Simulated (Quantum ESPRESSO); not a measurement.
# Band structure of ZnO

A slab with the composition ZnO, 9.6 Å thick; a = 3.249 Å and b = 5.206 Å in the plane. The bands below were computed with PBE in Quantum ESPRESSO (a plane-wave cutoff of 544 eV and 6 × 4 × 1 k-points). Dots are the computed points. Zero is the top of the valence band.

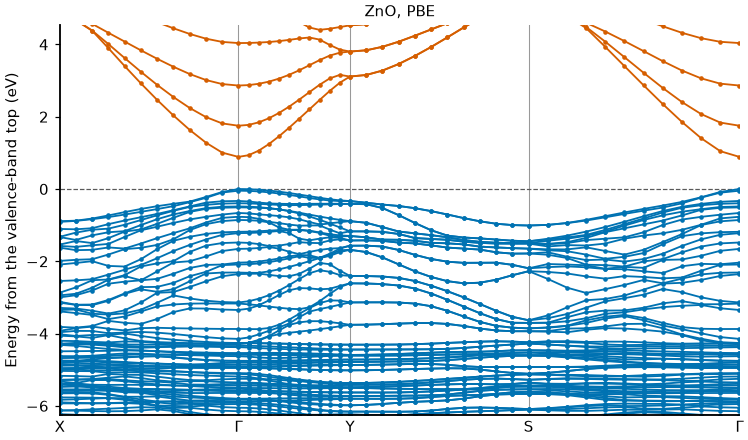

Both band edges lie at Γ on this path. The smallest gap on the path, 0.89 eV, is a vertical one to within 0.01 eV. PBE as a rule gives too small a gap, so the measured one is probably larger.

Wall times in the study that this comes from, which may hold more runs than are used here (Quantum ESPRESSO's pw.x, PBE, ZnO, 16 atoms, cutoff 544.2 eV), all on 4 MPI ranks of AMD EPYC 9R45 (Zen 5), shared host:

| run | k-mesh | wall time |
| --- | --- | --- |
| SCF | 6×4×1 | 93 s |
| bands at fixed density | – | 1.9 min |

Each time is that of one step. Some steps read the files of earlier runs, which need not all be listed here.

[This study's Quantum ESPRESSO runs used version 7.5.]
